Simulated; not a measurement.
# SrZrO3 (P4mm): G0W0 under other settings

A base run on SrZrO3 (P4mm), then changed inputs.

Method: G0W0 on LDA, plane waves, PAW; PAW set soft_1.

## Step 1: The structure

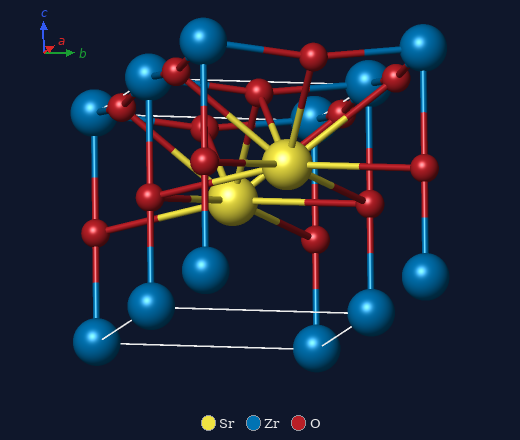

Start, viewed slightly off an axis; strontium yellow, zirconium blue, oxygen red. 2×1×1 cells are drawn. Some periodic images of atoms are drawn too.

The cell and positions are those that the Materials Project relaxed with its own functionals (PBE, PBE+U or r2SCAN), kept fixed.

## Step 2: The base run: 4×4×4 mesh, 274 empty bands, screening to 138 eV, PAW set soft_1 files

Now the one-shot GW correction: screening in the RPA, then the self-energy of the levels asked for. This step takes PAW set soft_1 files.

Input file input.yaml:

```yaml
crystal:
  lattice:
    - [4.176861, 0.0, 0.0]
    - [0.0, 4.176861, 0.0]
    - [0.0, 0.0, 4.274988]
  atoms:
    - { symbol: Sr, position: [0.5, 0.5, 0.558984] }
    - { symbol: Zr, position: [0.0, 0.0, 0.004599] }
    - { symbol: O, position: [0.0, 0.0, 0.479002] }
    - { symbol: O, position: [0.5, 0.0, 0.950708] }
    - { symbol: O, position: [0.0, 0.5, 0.950708] }
kpoints:
  mp_grid: { grid: [4, 4, 4] }
hamiltonian:
  xc: lda
  pseudopotentials: { kind: paw, paw: { folder: soft_1 }, xc_functional: pbe }
scf:
  occupations: { method: fixed }
gw:
  n_empty_bands: 274
  ecut_chi: 138
  qp_bands: [v2, c2]
  qp_kpoints: band_edges
  screening: { model: contour_deformation }
```

Started as:

```
dft run input.yaml --threads 3 --pin off --max-ram 92160MiB --backend cuda --events-out ev --progress --plain --runs-dir out --devices 1 --max-vram 13GiB
```

Numbers of over 12 decimals in the logs are rounded to 6 here.

Log:

```text
GPUs: using 1 of 1 available (devices: 1).
Engine: dft, x86_64-unknown-linux-gnu
Pseudopotentials: kind: paw
Pseudopotential: Sr, paw, valence charge 10, recommended cutoff 420 eV (normal), soft_1/Sr.paw
Pseudopotential: Zr, paw, valence charge 12, recommended cutoff 420 eV (normal), soft_1/Zr.paw
Pseudopotential: O, paw, valence charge 6, recommended cutoff 420 eV (normal), soft_1/O.paw
Functional definition: SPW92
  exchange = slater_x
  correlation = pw_c
device memory: the entry about to start is reckoned to put 0.7 GiB on a device that reports 34.6 GiB free (of which the cap on the GPU budget leaves the run 13.0 GiB)
GPU FFT provider: cuFFT
GPU libraries: cuBLAS 13.8.2, cuFFT 12.4.0, cuSOLVER 12.3.4
Crystal: 5 atoms, lattice volume = 74.582 Å³
Basis set: ecut = 420 eV, 1407 PW (Γ)
Bands: 25, of which v1, the nominal top of the filled ones, is band 20 counted from 1 (19 counted from 0)
Symmetry: 8 space group operations
Space group: P4mm (ITA 99), of the structure as read, at distance tolerance 4.2e-5 Å
k-points: 18 of 64 (time reversal used)
Non-local potential: Sr, projectors of the file, l = 0: 3, l = 1: 2, l = 2: 2
Non-local potential: Zr, projectors of the file, l = 0: 3, l = 1: 2, l = 2: 2, l = 3: 1
Non-local potential: O, projectors of the file, l = 0: 2, l = 1: 2, l = 2: 1
PAW form: soft (Blöchl's): semilocal exchange-correlation on the pseudo side does not see the compensation charge
PAW frozen core: Sr, regenerated for the run's functional, and the local potential with it (the file was generated under x = pbe(κ = 0.804, μ = 0.219515), c = pbe(β = 0.066725))
PAW frozen core: Zr, regenerated for the run's functional, and the local potential with it (the file was generated under x = pbe(κ = 0.804, μ = 0.219515), c = pbe(β = 0.066725))
PAW frozen core: O, regenerated for the run's functional, and the local potential with it (the file was generated under x = pbe(κ = 0.804, μ = 0.219515), c = pbe(β = 0.066725))
PAW one-centre angular grid: Sr, 110 points (default); XC on 64 Gauss nodes
PAW one-centre angular grid: Zr, 590 points (default); XC on 64 Gauss nodes
PAW one-centre angular grid: O, 110 points (default); XC on 64 Gauss nodes
Initial density: superposition of atomic densities (chi_scale 0.1, normalization cell, long waves kept (reshape's long-wave potential 0.00 eV rms))
Initial wavefunctions: pseudopotential atomic-orbital guess
GPU buffer pool allocated for 27000 grid points (all kernels)
GPU transforms: local potential and band sums: pruned to the plane-wave sphere, on 27×27×30
Functional: x = slater, c = lda
SCF iter   1: F=—  HF=-9197.164175 eV  |F-HF|=—  |Δ(HF+E_count)|=         —  Δρ=5.83e-2  dr2=1.92e0  ethr=3.10e-3  ⟨swp⟩=5.4  Hψ=2167  notcnv=0  defer=35
[...]
E_vxc        = -611.109903  (∫ρ·V_xc dr)
  E_paw        = -5904.920637  (= ΣΔE_a)
  E_vpaw       = -273.097783  (= ΣTr[D̂ρ^β])
  E_aug_tail   = 0.002313  (compensation charges beyond the density's cutoff)
  E_ewald      = -2665.752204
  E_core_change = 0.955299  (= ΣΔE_core)
  E_smearing   = -0.000000  (= −TS)
  E_closure    = 0.000000  (closes the sum)
  Σ components = -9196.697716   (vs F -9196.697716, Δ=0.00e0)
--- Band table (eV; the first three rows and the last of 18) ---
  k-point 0: bands = [... 16 lower, 6.9719, 7.4424, 7.4424, 7.6166, 11.2023, 11.7886, 11.7886, 12.0404, ... 1 higher]
  k-point 1: bands = [... 16 lower, 6.5710, 6.5710, 7.5332, 7.5332, 11.3523, 12.6859, 12.6859, 13.1117, ... 1 higher]
  k-point 2: bands = [... 16 lower, 6.3121, 6.3304, 7.5597, 7.5597, 11.5248, 13.7024, 13.7024, 14.4292, ... 1 higher]
  k-point 17: bands = [... 16 lower, 4.8700, 7.8374, 7.9710, 7.9710, 14.0868, 14.0868, 14.2671, 14.2979, ... 1 higher]
--- G₀W₀: contour deformation, 6 samples at zero and on the imaginary axis and 2 off it, 64 q-points, 274 empty bands' worth ---
  eigenvalues of the whole cell's RPA ε∞ on this k-mesh (on a slab, of 1 + 4πα/V) = 4.3960, 4.4055, 4.4055; static W/v taken at q = 0 is 0.227149
  bands read: the sum over 294 bands ends inside a degenerate multiplet in 1 slot, whose members it reads at an even weight; the widest, k=15: bands 294 to 295 (counted from 1) at 1/2 each
  gw.qp_kpoints: band_edges: 15 of 18 stored k-points solved, in 1 pass; an edge of the gap read off the rows below is read off those points alone
    valence top: of the k-points left out ik 9 came nearest to being solved in a further pass, in band 20 (counted from 1, as in the quasiparticle table): it holds the edge there only if its correction is more favourable than any solved in that band by at least 0.495 eV; those differ by 0.079 eV
    conduction bottom: of the k-points left out ik 4 came nearest to being solved in a further pass, in band 21 (counted from 1, as in the quasiparticle table): it holds the edge there only if its correction is more favourable than any solved in that band by at least 1.140 eV; those differ by 0.165 eV
    ik  band        ε_KS         Σx   Σc(E_QP)       V_xc       Z   E_QP_lin       E_QP  E_QP is
     0    19      7.4424   -25.7053     4.3127   -20.8597  0.7481     6.9055     6.9095  root
     0    20      7.6166   -26.4778     4.4961   -21.4309  0.7487     7.0615     7.0657  root
     0    21     11.2023    -9.5170    -4.9126   -15.6753  0.8089    12.4650    12.4480  root
     0    22     11.7886   -10.3540    -4.7413   -16.3463  0.8022    13.0569    13.0395  root
     1    19      7.5332   -26.1569     4.4323   -21.1787  0.7480     6.9833     6.9874  root
     1    20      7.5332   -26.1569     4.4323   -21.1787  0.7480     6.9833     6.9874  root
     1    21     11.3523    -9.7105    -4.9950   -15.9690  0.8065    12.6338    12.6158  root
     1    22     12.6859   -11.2853    -4.9221   -17.5311  0.7883    14.0324    14.0095  root
[...]
17    19      7.9710   -25.3463     4.3433   -20.4852  0.7412     7.4495     7.4532  root
    17    20      7.9710   -25.3463     4.3433   -20.4852  0.7412     7.4495     7.4532  root
    17    21     14.0868    -8.1417    -4.6278   -14.0400  0.8105    15.3774    15.3573  root
    17    22     14.0868    -8.1417    -4.6278   -14.0400  0.8105    15.3774    15.3573  root
[key lines of the parts left out:]
SCF converged after 8 iterations
Free energy (F): -9196.697716 eV
Fermi energy:    7.982274 eV
```

Run time: 29 s. Hardware: 1 × NVIDIA H100 80GB HBM3 (shared by 6 runs) with 3 threads of AMD EPYC 7R13 (Zen 3), shared host; peak memory 1.4 GiB.

In the SCF lines HF is the Harris–Foulkes energy and dr2 the Hartree energy of the density residual, in eV; the loop may stop once dr2 is under the threshold and the program's other checks hold. Hψ counts applications of the Hamiltonian.

This step gave:

```
bands summed                                 : 294
RPA ε∞ on this mesh (eigenvalues)            : 4.396, 4.405, 4.405
plane waves in the screening matrix          : 257
q-points in the mesh                         : 64
G0W0 gap on the mesh                         : 4.984 eV
k of the valence top                         : 0, -0.5, -0.5
k of the conduction bottom                   : 0, 0, 0
starting gap on the mesh                     : 3.220 eV
Z at the valence top                         : 0.7413
Z at the conduction bottom                   : 0.8089
least direct G0W0 gap on the computed points : 5.382 eV
```

The gap on the mesh goes from 3.22 eV to 4.98 eV, a correction of +1.76 eV. Between the two edge states, bare exchange in place of the xc potential would open the gap by 11.02 eV, and correlation takes back 9.25 eV.

## Step 3: Variant: larger pair-density box

input.yaml: that of step 2 with these lines changed.

```diff
@@ -19,4 +19,4 @@
 gw:
-  n_empty_bands: 274
-  ecut_chi: 138
+  n_empty_bands: 169
+  ecut_chi: 100
   qp_bands: [v2, c2]
@@ -24 +24,2 @@
   screening: { model: contour_deformation }
+  ecutfock_ratio: 2
```

Log:

```text
GPUs: using 1 of 1 available (devices: 1).
[...]
GPU FFT provider: cuFFT
GPU libraries: cuBLAS 13.8.2, cuFFT 12.4.0, cuSOLVER 12.3.4
Crystal: 5 atoms, lattice volume = 74.582 Å³
Basis set: ecut = 420 eV, 1407 PW (Γ)
Bands: 25, of which v1, the nominal top of the filled ones, is band 20 counted from 1 (19 counted from 0)
[... 1 set-up line as in the run before ...]
[...]
k-points: 18 of 64 (time reversal used)
[...]
GPU buffer pool allocated for 27000 grid points (all kernels)
[...]
SCF iter   1: F=—  HF=-9197.164175 eV  |F-HF|=—  |Δ(HF+E_count)|=         —  Δρ=5.83e-2  dr2=1.92e0  ethr=3.10e-3  ⟨swp⟩=5.4  Hψ=2167  notcnv=0  defer=35
[...]
SCF iter   8: F=-9196.697716 eV  HF=-9196.697716 eV  |F-HF|=3.91e-9  |Δ(HF+E_count)|=   2.21e-8  Δρ=8.82e-6  dr2=6.86e-8  ethr=2.50e-10  ⟨swp⟩=10.1  Hψ=2582  notcnv=0
SCF 1 converged in 8 iterations: F = -9196.697716 eV  dr2 = 6.86e-8
[...]
NSCF: frozen V_eff on 18 k-points, pencils in batches of 32, up to order 100
[...]
NSCF: frozen V_eff on 18 k-points
G₀W₀ screening: q 1/18
[... further progress lines ...]
SCF converged after 8 iterations
Free energy (F): -9196.697716 eV
[...]
Internal energy: -9196.697716 eV  (E = F + TS)
E sigma→0 (E₀):  -9196.697716 eV
Fermi energy:    7.982274 eV
[...]
--- Band table (eV; the first three rows and the last of 18) ---
  k-point 0: bands = [... 16 lower, 6.9719, 7.4424, 7.4424, 7.6166, 11.2023, 11.7886, 11.7886, 12.0404, ... 1 higher]
  k-point 1: bands = [... 16 lower, 6.5710, 6.5710, 7.5332, 7.5332, 11.3523, 12.6859, 12.6859, 13.1117, ... 1 higher]
  k-point 2: bands = [... 16 lower, 6.3121, 6.3304, 7.5597, 7.5597, 11.5248, 13.7024, 13.7024, 14.4292, ... 1 higher]
  k-point 17: bands = [... 16 lower, 4.8700, 7.8374, 7.9710, 7.9710, 14.0868, 14.0868, 14.2671, 14.2979, ... 1 higher]
[...]
0    19      7.4424   -25.7053     4.4688   -20.8597  0.7509     7.0636     7.0655  root
     0    20      7.6166   -26.4778     4.6605   -21.4309  0.7513     7.2281     7.2301  root
     0    21     11.2023    -9.5170    -4.8101   -15.6753  0.8098    12.5706    12.5505  root
     0    22     11.7886   -10.3540    -4.6322   -16.3463  0.8034    13.1694    13.1486  root
     1    19      7.5332   -26.1569     4.5927   -21.1787  0.7508     7.1457     7.1477  root
     1    20      7.5332   -26.1569     4.5927   -21.1787  0.7508     7.1457     7.1477  root
     1    21     11.3523    -9.7105    -4.8905   -15.9690  0.8074    12.7416    12.7202  root
     1    22     12.6859   -11.2853    -4.7994   -17.5311  0.7898    14.1599    14.1323  root
[...]
17    19      7.9710   -25.3463     4.4928   -20.4852  0.7445     7.6009     7.6028  root
    17    20      7.9710   -25.3463     4.4928   -20.4852  0.7445     7.6009     7.6028  root
    17    21     14.0868    -8.1417    -4.5262   -14.0400  0.8117    15.4826    15.4588  root
    17    22     14.0868    -8.1417    -4.5262   -14.0400  0.8117    15.4826    15.4588  root
```

Wall time 25 s (1 × NVIDIA H100 80GB HBM3 (shared by 6 runs) with 3 threads); peak memory 1.2 GiB; 28 s of CPU time.

The G0W0 gap on the mesh is 4.937 eV.

Against the base:

| setting | base | variant |
| --- | --- | --- |
| empty bands | 274 | 169 |
| screening cutoff (eV) | 138 | 100 |
| ecutfock ratio | - | 2 |

| quantity | variant | base |
| --- | --- | --- |
| starting gap on the mesh | 3.220 | 3.220 |
| G0W0 gap on the mesh | 4.937 | 4.984 |
| least direct G0W0 gap on the computed points | 5.320 | 5.382 |
| Z at the valence top | 0.745 | 0.741 |
| Z at the conduction bottom | 0.810 | 0.809 |

## Step 4: Outcome

| Property | Result |
| --- | --- |
| base | 4.98 eV, 29 s |
| larger pair-density box | 4.94 eV, 25 s |

Larger pair-density box: the gap moves by −0.05 eV. The variant differs from the base in empty bands, screening cutoff and ecutfock ratio together, so the change can't be laid to one of them. All runs here use a coarse mesh and modest cutoffs; they test settings and are not final values. The 4×4×4 mesh is coarse for this cell (its supercell is 17 Å along the shortest edge). The RPA ε∞ on it, from the LDA start, is 4.40 and 4.41; such meshes misread the long-range screening, most where the gap is narrow. The many-body steps are scalar-relativistic: spin-orbit coupling is not in them.

[Paths, hosts, dates, memory and timing lines, banners, echoed tables and standing remarks are left out of the program output.]

[Logs are printed without paths, hosts, clocks, repeated set-up lines and the standing remarks that a program may print on its own settings, such as how far it seeks lower states.]

[Runs of the session that timed out or met a known fault of the program may be left out.]

[Cells called generated may have been cut or substituted from an entry of the Crystallography Open Database or the Materials Project.]

[Hosts, paths, dates, database ids (printed as entryN), source tags and the programs' standing remarks are cut or masked in the printed files.]
